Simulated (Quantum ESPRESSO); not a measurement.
# Near-edge structure at the S K edge of Nd2SO2 (P-3m1)

What does one-electron theory with a core hole give for the S K edge of Nd2SO2 (P-3m1)?

Method: X-ray absorption near-edge structure, plane-wave PAW LDA, one-electron final states by a Lanczos continued fraction, without spin-orbit coupling, in Quantum ESPRESSO 7.5.

### 1. Starting point

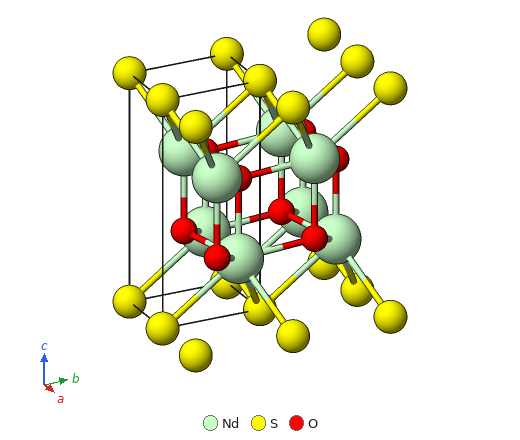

The cell as given, slightly off an axis (neodymium light green, sulfur yellow, oxygen red). 2×2×1 cells are drawn. Bonds to atoms that aren't drawn are left out. Some periodic images of atoms are drawn too.

### 2. The field without a hole

A plain self-consistent run shows whether there is a gap, which decides the set-up of the core-hole run.

The PAW data sets are made with ld1.x, with reconstruction data.

The input, scf.in:

```
&control
   calculation='scf', prefix='x', pseudo_dir='../pp', outdir='tmp', tprnfor=.true.
/
&system
   ibrav=0, nat=5, ntyp=3, nbnd=24
   ecutwfc=47, ecutrho=360
   occupations='smearing', smearing='mv', degauss=0.015
/
&electrons
   conv_thr=5.0e-08, electron_maxstep=120
   mixing_beta=0.5
/
ATOMIC_SPECIES
Nd 1.0 Nd.lda-spdn-kjpaw.UPF
S3 1.0 S.lda-nl-kjpaw.UPF
O 1.0 O.lda-n-kjpaw.UPF
CELL_PARAMETERS angstrom
  3.94600000 0.00000000 0.00000000
  -1.97300000 3.41733624 0.00000000
  0.00000000 0.00000000 6.79000000
ATOMIC_POSITIONS crystal
Nd   0.66666667 0.33333333 0.71000000
Nd   0.33333333 0.66666667 0.29000000
S3   0.00000000 0.00000000 0.00000000
O    0.66666667 0.33333333 0.36000000
O    0.33333333 0.66666667 0.64000000
K_POINTS automatic
8 8 4 0 0 0
```

On the command line:

```console
OMP_NUM_THREADS=1 mpirun --oversubscribe --bind-to none -np 4 pw.x -nk 4 -in scf.in > scf.out
```

The program printed:

```text
     [... banner and references ...]
using ibrav=0 with symmetry is DISCOURAGED, use correct ibrav instead

     G-vector sticks info
     --------------------

     Using Slab Decomposition

     bravais-lattice index     =            0
     lattice parameter (alat)  =       7.4569  a.u.
     unit-cell volume          =     617.8900 (a.u.)^3
     number of atoms/cell      =            5
     number of atomic types    =            3
     number of electrons       =        40.00
     number of Kohn-Sham states=           24
     kinetic-energy cutoff     =      47.0000  Ry
     charge density cutoff     =     360.0000  Ry
     scf convergence threshold =      5.0E-08
     mixing beta               =       0.5000
     number of iterations used =            8  plain     mixing
     Exchange-correlation= SLA  PZ   NOGX NOGC
                           (   1   1   0   0   0   0   0)

     celldm(1)=   7.456859  celldm(2)=   0.000000  celldm(3)=   0.000000
     celldm(4)=   0.000000  celldm(5)=   0.000000  celldm(6)=   0.000000

     crystal axes: (cart. coord. in units of alat)
               a(1) = (   1.000000   0.000000   0.000000 )
               a(2) = (  -0.500000   0.866025   0.000000 )
               a(3) = (   0.000000   0.000000   1.720730 )

     reciprocal axes: (cart. coord. in units 2 pi/alat)
               b(1) = (  1.000000  0.577350 -0.000000 )
               b(2) = (  0.000000  1.154701  0.000000 )
               b(3) = (  0.000000 -0.000000  0.581149 )

     PseudoPot. #1 for Nd:     Pseudo is Projector augmented-wave + core cor, Zval = 11.0

     ../pp/S.lda-nl-kjpaw.UPF
     Pseudo is Projector augmented-wave + core cor, Zval =  6.0
     Shape of augmentation charge: PSQ
     Using radial grid of 1151 points,  4 beta functions with:
                l(1) =   0
                l(2) =   0
                l(3) =   1
                l(4) =   1
     Q(r) pseudized with 0 coefficients

     ../pp/O.lda-n-kjpaw.UPF
     Pseudo is Projector augmented-wave + core cor, Zval =  6.0
     Shape of augmentation charge: PSQ
     Using radial grid of 1095 points,  4 beta functions with:
                l(1) =   0
                l(2) =   0
                l(3) =   1
                l(4) =   1
     Q(r) pseudized with 0 coefficients

     atomic species   valence    mass     pseudopotential
     Nd               11.00     1.00000     Nd( 1.00)
     S3                6.00     1.00000     S ( 1.00)
     O                 6.00     1.00000     O ( 1.00)

     12 Sym. Ops., with inversion, found

   Cartesian axes

     site n.     atom                  positions (alat units)
         1        Nd     tau(   1) = (   0.5000000   0.2886751   1.2217182  )
         2        Nd     tau(   2) = (  -0.0000000   0.5773503   0.4990117  )
         3        S3     tau(   3) = (   0.0000000   0.0000000   0.0000000  )
         4        O      tau(   4) = (   0.5000000   0.2886751   0.6194627  )
         5        O      tau(   5) = (  -0.0000000   0.5773503   1.1012671  )

     number of k points=    35  Marzari-Vanderbilt smearing, width (Ry)=  0.0150
                       cart. coord. in units 2pi/alat
        k(    1) = (   0.0000000   0.0000000   0.0000000), wk =   0.0078125
        k(    2) = (   0.0000000   0.0000000   0.1452872), wk =   0.0156250
        k(    3) = (   0.0000000   0.0000000  -0.2905744), wk =   0.0078125
        k(    4) = (   0.0000000   0.1443376   0.0000000), wk =   0.0468750
        k(    5) = (   0.0000000   0.1443376   0.1452872), wk =   0.0468750
[...]
k(   33) = (   0.0000000   0.4330127  -0.1452872), wk =   0.0468750
        k(   34) = (  -0.1250000   0.3608439  -0.1452872), wk =   0.0937500
        k(   35) = (  -0.1250000   0.5051815  -0.1452872), wk =   0.0937500

     Dense  grid:    71261 G-vectors     FFT dimensions: (  45,  45,  80)

     Smooth grid:    26913 G-vectors     FFT dimensions: (  36,  36,  60)
[...]
ethr =  2.30E-07,  avg # of iterations =  6.8

     total energy              =   -1117.12934664 Ry
     estimated scf accuracy    <       0.00002419 Ry

     iteration #  8     ecut=    47.00 Ry     beta= 0.50
     Davidson diagonalization with overlap
     ethr =  6.05E-08,  avg # of iterations =  4.3

     total energy              =   -1117.12933350 Ry
     estimated scf accuracy    <       0.00004560 Ry

     iteration #  9     ecut=    47.00 Ry     beta= 0.50
     Davidson diagonalization with overlap
     ethr =  6.05E-08,  avg # of iterations =  3.5

     total energy              =   -1117.12933680 Ry
     estimated scf accuracy    <       0.00000388 Ry

     iteration # 10     ecut=    47.00 Ry     beta= 0.50
     Davidson diagonalization with overlap
     ethr =  9.71E-09,  avg # of iterations =  4.7

     End of self-consistent calculation

          k = 0.0000 0.0000 0.0000 (  3359 PWs)   bands (ev):

   -27.0024 -26.8988  -9.6084  -8.0331  -8.0331  -7.9927  -7.8765  -7.8765
    -7.2978  -6.3681  -1.1863   5.5873   5.5873   5.7317   5.7317   6.0397
     6.3465   8.6673   9.2639   9.2639  11.8723  13.2118  13.2118  13.7165

          k = 0.0000 0.0000 0.1453 (  3340 PWs)   bands (ev):

   -27.0003 -26.9009  -9.5824  -8.0666  -8.0311  -8.0311  -7.8785  -7.8785
    -7.3099  -6.2835  -1.2396   5.5125   5.5125   5.7909   5.7909   5.9238
[...]
k = 0.0000 0.0000-0.2906 (  3376 PWs)   bands (ev):

[...]
k = 0.0000 0.1443 0.0000 (  3332 PWs)   bands (ev):

[...]
k = 0.0000 0.1443 0.1453 (  3345 PWs)   bands (ev):

[...]
k = 0.0000 0.1443-0.2906 (  3350 PWs)   bands (ev):

[...]
k = 0.0000 0.2887 0.0000 (  3354 PWs)   bands (ev):

[...]
k = 0.0000 0.2887-0.2906 (  3364 PWs)   bands (ev):

[...]
k = 0.0000 0.4330-0.2906 (  3368 PWs)   bands (ev):

[...]
k = 0.0000-0.5774 0.0000 (  3378 PWs)   bands (ev):

[...]
k = 0.0000-0.5774 0.1453 (  3368 PWs)   bands (ev):

[...]
k = 0.0000-0.5774-0.2906 (  3348 PWs)   bands (ev):

[...]
k = 0.1250 0.2165-0.2906 (  3364 PWs)   bands (ev):

[...]
k = 0.2500 0.4330 0.1453 (  3372 PWs)   bands (ev):

[...]
k = 0.2500 0.5774 0.0000 (  3358 PWs)   bands (ev):

[...]
k = 0.2500 0.5774 0.1453 (  3361 PWs)   bands (ev):

[...]
k = 0.0000 0.1443-0.1453 (  3345 PWs)   bands (ev):

[...]
k = 0.0000 0.2887-0.1453 (  3362 PWs)   bands (ev):

[...]
k = 0.0000 0.4330-0.1453 (  3369 PWs)   bands (ev):

[...]
k =-0.1250 0.3608-0.1453 (  3365 PWs)   bands (ev):

[...]
k =-0.1250 0.5052-0.1453 (  3367 PWs)   bands (ev):

   -26.9130 -26.8798 -10.1269  -9.9982  -8.3351  -8.1462  -8.0556  -7.9355
    -5.5186  -5.2915  -1.0357   5.3393   6.0931   6.2143   6.3156   6.6214
     7.2913   7.9787   8.0058   8.4981  12.1139  13.6370  14.0855  14.6547

     the Fermi energy is    10.2926 ev

!    total energy              =   -1117.12933817 Ry
     total all-electron energy =    -39565.031140 Ry
     estimated scf accuracy    <       0.00000003 Ry
     smearing contrib. (-TS)   =       0.00000000 Ry
     internal energy E=F+TS    =   -1117.12933817 Ry

     The total energy is F=E-TS. E is the sum of the following terms:
     one-electron contribution =     -37.78032376 Ry
     hartree contribution      =      43.74924165 Ry
     xc contribution           =    -156.69952952 Ry
     ewald contribution        =    -181.52596217 Ry
     one-center paw contrib.   =    -784.87276437 Ry

     convergence has been achieved in  10 iterations

     Forces acting on atoms (cartesian axes, Ry/au):

     atom    1 type  1   force =     0.00000000    0.00000000    0.04714426
     atom    2 type  1   force =    -0.00000000   -0.00000000   -0.04714426
     atom    3 type  2   force =    -0.00000000    0.00000000    0.00000000
     atom    4 type  3   force =    -0.00000000   -0.00000000    0.03712758
     atom    5 type  3   force =     0.00000000   -0.00000000   -0.03712758

     Total force =     0.084865     Total SCF correction =     0.000121

     XML data file, charge density, pseudopotentials, collected wavefunctions

=------------------------------------------------------------------------------=
   JOB DONE.
=------------------------------------------------------------------------------=
```

It took 9.5 s on 4 MPI ranks of AMD EPYC 9R45, shared host; peak memory 0.16 GiB; 37 s of CPU time.

Absorbing atoms carry a label of their own (element plus a letter or digit), as the spectrum program needs them as separate species.

The mesh shows a gap of 2.00 eV, so the hole is first treated in a charged cell, without the excited electron.

### 3. Spectrum without a core hole, S atom 3

Without a hole the spectrum is the empty density of states of the right symmetry on the absorber, weighted by matrix elements. It needs only the small cell and serves as the baseline.

The absorber has 6 Nd at 3.01 Å (distorted octahedral, site symmetry -3m).

The input, xspectra.in:

```
&input_xspectra
   calculation='xanes_dipole', edge='K'
   prefix='x', outdir='tmp', xiabs=2, xe0=10.4026
   xonly_plot=.false., x_save_file='xanes.sav'
   xniter=3000, xcheck_conv=20, xerror=0.005
   xcoordcrys=.false., xepsilon(1)=1, xepsilon(2)=0, xepsilon(3)=0
/
&plot
   xnepoint=413, xemin=-10, xemax=45, terminator=.true., cut_occ_states=.true.
   xgamma=0.4
/
&pseudos
   filecore='../S.wfc'
/
&cut_occ
   cut_desmooth=0.1, cut_stepl=0.05, cut_stepu=0.05, cut_ierror=1e-5
/
7 7 4 0 0 0
```

On the command line:

```console
OMP_NUM_THREADS=1 mpirun --oversubscribe --bind-to none -np 4 xspectra.x -nk 4 -in xspectra.in > xspectra.out
```

The program printed:

```text
     [... banner and references ...]
Reading input_file

     calculation: xanes_dipole

     xepsilon  [cartesian coordinates]:   1.000000   0.000000   0.000000

     xonly_plot: FALSE
        => complete calculation: Lanczos + spectrum plot

     filecore (core-wavefunction file): ../S.wfc

     main plot parameters:
        cut_occ_states: TRUE
        gamma_mode:  constant
        -> using xgamma [eV]:  0.40
        xemin [eV]: -10.00
        xemax [eV]:  45.00
        xnepoint:  413
        xe0 [eV]:  10.402600 (energy zero read in input file)

[...]
Results of STEP 1 successfully written in x_save_file
     x_save_file name:
     ->  xanes.sav
     x_save_file version:  2

     ... End STEP 1 ...

     ... Begin STEP 2 ...

     The spectrum is calculated using the following parameters:
        xe0 [eV]:   10.4026
        the occupied states are elimintate from the spectrum
        xemin [eV]: -10.00
        xemax [eV]:  45.00
        xnepoint:  413
        constant broadening parameter [eV]:    0.400
        Core level energy [eV]:  -2472.
         (from electron binding energy of neutral atoms in X-ray data booklet)

     Cross-section successfully written in xanes.dat

     ... End STEP 2 ...

                                END JOB XSpectra
```

Wall time 38 s (4 MPI ranks); peak memory 0.13 GiB.

The S K spectrum, S atom 3, no core hole (energy from the lowest empty level; intensity scaled to a mean of 1 over the first 20 eV; the points at xe0, where the cut of filled states can leave a spike, are interpolated; polarised curves are means over the symmetry-equivalent atoms):

| E (eV) | isotropic | ε ⊥ c | ε ∥ c |
| --- | --- | --- | --- |
| -2.0 | 0.04 | 0.04 | 0.04 |
| -0.5 | 0.06 | 0.06 | 0.07 |
| 1.0 | 0.19 | 0.17 | 0.22 |
| 2.5 | 0.75 | 0.85 | 0.57 |
| 4.0 | 1.16 | 1.23 | 1.01 |
| 5.5 | 1.65 | 1.29 | 2.35 |
| 7.0 | 1.35 | 1.18 | 1.70 |
| 8.5 | 1.30 | 1.46 | 0.98 |
| 10.0 | 1.30 | 1.36 | 1.19 |
| 11.5 | 0.82 | 0.94 | 0.58 |
| 13.0 | 0.84 | 0.79 | 0.93 |
| 14.5 | 1.01 | 0.82 | 1.38 |
| 16.0 | 1.00 | 0.99 | 1.02 |
| 17.5 | 0.86 | 0.96 | 0.65 |
| 19.0 | 0.85 | 0.82 | 0.92 |
| 20.5 | 0.94 | 0.88 | 1.07 |
| 22.0 | 0.99 | 0.97 | 1.04 |
| 23.5 | 0.81 | 0.86 | 0.72 |
| 25.0 | 0.83 | 0.90 | 0.67 |
| 26.5 | 0.69 | 0.80 | 0.48 |
| 28.0 | 0.93 | 1.04 | 0.70 |
| 29.5 | 1.16 | 1.36 | 0.76 |
| 31.0 | 1.20 | 1.03 | 1.53 |

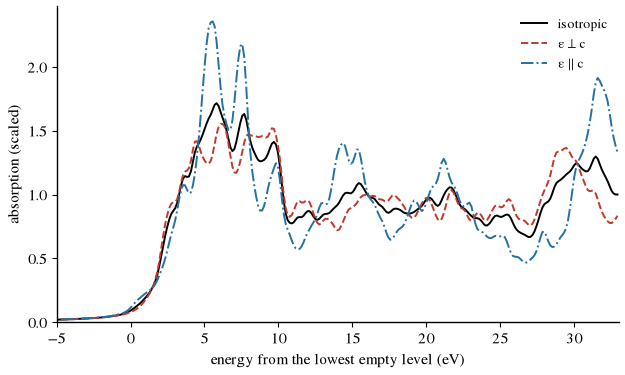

The S K edge, S atom 3, no core hole: main maxima at 5.8, 7.7 and 9.7 eV.

Main maxima below 24 eV (height): 5.8 eV (1.72), 7.7 eV (1.63), 9.7 eV (1.41), 15.4 eV (1.09), 20.2 eV (0.97) and 21.6 eV (1.06). A K edge sees empty p states on the absorber.

### 4. Another broadening

The final state's lifetime shortens with energy, so measured features broaden above the edge; the saved Lanczos coefficients are redrawn with a width that grows.

The input, xspectra_plot.in:

```
&input_xspectra
   calculation='xanes_dipole', edge='K'
   prefix='x', outdir='tmp', xiabs=2, xe0=10.4026
   xonly_plot=.true., x_save_file='xanes.sav'
   xniter=3000, xcheck_conv=20, xerror=0.005
   xcoordcrys=.false., xepsilon(1)=1, xepsilon(2)=0, xepsilon(3)=0
/
&plot
   xnepoint=413, xemin=-10, xemax=45, terminator=.true., cut_occ_states=.true.
   gamma_mode='variable', gamma_energy(1)=4, gamma_energy(2)=25, gamma_value(1)=0.3, gamma_value(2)=2.5
/
&pseudos
   filecore='../S.wfc'
/
&cut_occ
   cut_desmooth=0.1, cut_stepl=0.05, cut_stepu=0.05, cut_ierror=1e-5
/
7 7 4 0 0 0
```

On the command line:

```console
OMP_NUM_THREADS=1 xspectra.x -in xspectra_plot.in > xspectra_plot.out
```

The program printed:

```text
     [... banner and references ...]
Reading input_file
     -------------------------------------------------------------------------

     calculation: xanes_dipole

     xonly_plot: TRUE
        => only the spectrum plot

     main plot parameters:
        cut_occ_states: TRUE
        gamma_mode:  variable
        -> first, constant up to point ( 4.00, 0.30) [eV]
        -> then, linear up to point (25.00, 2.50) [eV]
        -> finally, constant up to xemax
        xemin [eV]: -10.00
        xemax [eV]:  45.00
        xnepoint:  413
[...]
xemin [eV]: -10.00
        xemax [eV]:  45.00
        xnepoint:  413
        energy-dependent broadening parameter:
         -> first, constant up to point ( 4.00, 0.30) [eV]
         -> then, linear up to point (25.00, 2.50) [eV]
         -> finally, constant up to xemax
        Core level energy [eV]:  -2472.
         (from electron binding energy of neutral atoms in X-ray data booklet)

     Cross-section successfully written in xanes.dat

     -------------------------------------------------------------------------
                                END JOB XSpectra
     -------------------------------------------------------------------------
[key lines of the parts left out:]
Fermi level [eV]:   9.4013
```

Elapsed: 4.5 s, on 1 MPI rank; peak memory 0.05 GiB.

With a Lorentzian half width 0.3 eV up to 4 eV, rising linearly to 2.5 eV at 25 eV (counted from xe0, 1.0 eV below the zero used here), the maxima are 5.7 eV (1.63), 7.6 eV (1.46) and 15.3 eV (0.96).

### 5. Supercell without a hole, the energy reference

The photon energy needs a difference of total energies, so the cell and mesh of the coming hole run are first run without a hole.

The input, scf.in:

```
&control
   calculation='scf', prefix='x', pseudo_dir='../pp', outdir='tmp', tprnfor=.true.
/
&system
   ibrav=0, nat=15, ntyp=3, nbnd=64
   ecutwfc=47, ecutrho=360
   occupations='fixed'
/
&electrons
   conv_thr=1.5e-07, electron_maxstep=120
   mixing_beta=0.5
/
ATOMIC_SPECIES
Nd 1.0 Nd.lda-spdn-kjpaw.UPF
S 1.0 S.lda-nl-kjpaw.UPF
O 1.0 O.lda-n-kjpaw.UPF
CELL_PARAMETERS angstrom
  0.00000000 0.00000000 6.79000000
  0.00000000 6.83467249 0.00000000
  -5.91900000 -3.41733624 0.00000000
ATOMIC_POSITIONS crystal
Nd   0.71000000 0.00000000 0.66666667
Nd   0.71000000 0.33333333 0.33333333
Nd   0.71000000 0.66666667 0.00000000
Nd   0.29000000 0.33333333 0.00000000
Nd   0.29000000 0.66666667 0.66666667
Nd   0.29000000 0.00000000 0.33333333
S    0.00000000 0.00000000 0.00000000
S    0.00000000 0.33333333 0.66666667
S    0.00000000 0.66666667 0.33333333
O    0.36000000 0.00000000 0.66666667
O    0.36000000 0.33333333 0.33333333
O    0.36000000 0.66666667 0.00000000
O    0.64000000 0.33333333 0.00000000
O    0.64000000 0.66666667 0.66666667
O    0.64000000 0.00000000 0.33333333
K_POINTS automatic
3 3 3 0 0 0
```

On the command line:

```console
OMP_NUM_THREADS=1 mpirun --oversubscribe --bind-to none -np 4 pw.x -nk 4 -in scf.in > scf.out
```

The program printed:

```text
     [... banner and references ...]
[banner, memory and clock lines left out]
Found identity + (  0.0000  0.3333 -0.3333) symmetry
     This is a supercell, fractional translations are disabled
     using ibrav=0 with symmetry is DISCOURAGED, use correct ibrav instead

     G-vector sticks info

     bravais-lattice index     =            0
     lattice parameter (alat)  =      12.8312  a.u.
     unit-cell volume          =    1853.6700 (a.u.)^3
     number of atoms/cell      =           15
[...]
Forces acting on atoms (cartesian axes, Ry/au):

     atom    1 type  1   force =     0.00000023    0.00000013    0.04725956
     atom    2 type  1   force =    -0.00000023    0.00000013    0.04725956
     atom    3 type  1   force =    -0.00000000   -0.00000027    0.04725956
[...]
atom   14 type  3   force =    -0.00000088    0.00000051   -0.03715671
     atom   15 type  3   force =     0.00000088    0.00000051   -0.03715671

     Total force =     0.147257     Total SCF correction =     0.000503

     XML data file, charge density, pseudopotentials, collected wavefunctions
[key lines of the parts left out:]
!    total energy              =   -3351.38798452 Ry
convergence has been achieved in  16 iterations
```

Elapsed: 31 s, on 4 MPI ranks; peak memory 0.4 GiB.

Reference energy: -1614929.016 eV with the cores included.

[end of part 1 of 4]

[Banner, clock and machine lines of the logs are left out without a mark of their own.]

[Logs are printed without paths, hosts, clocks, repeated set-up lines and the standing remarks that a program may print on its own settings, such as how far it seeks lower states.]

[Hosts, paths, dates, database ids (printed as entryN), source tags and the programs' standing remarks are cut or masked in the printed files.]

[Lists of maxima count a maximum above −3 eV only where it reaches 4 % of the highest in the window and stands out from its surroundings by 2 % of it (1.5 % where it reaches 55 %); shoulders and weaker maxima are passed over, and of the rest the first, up to two pre-edge ones and the few strongest are named.]
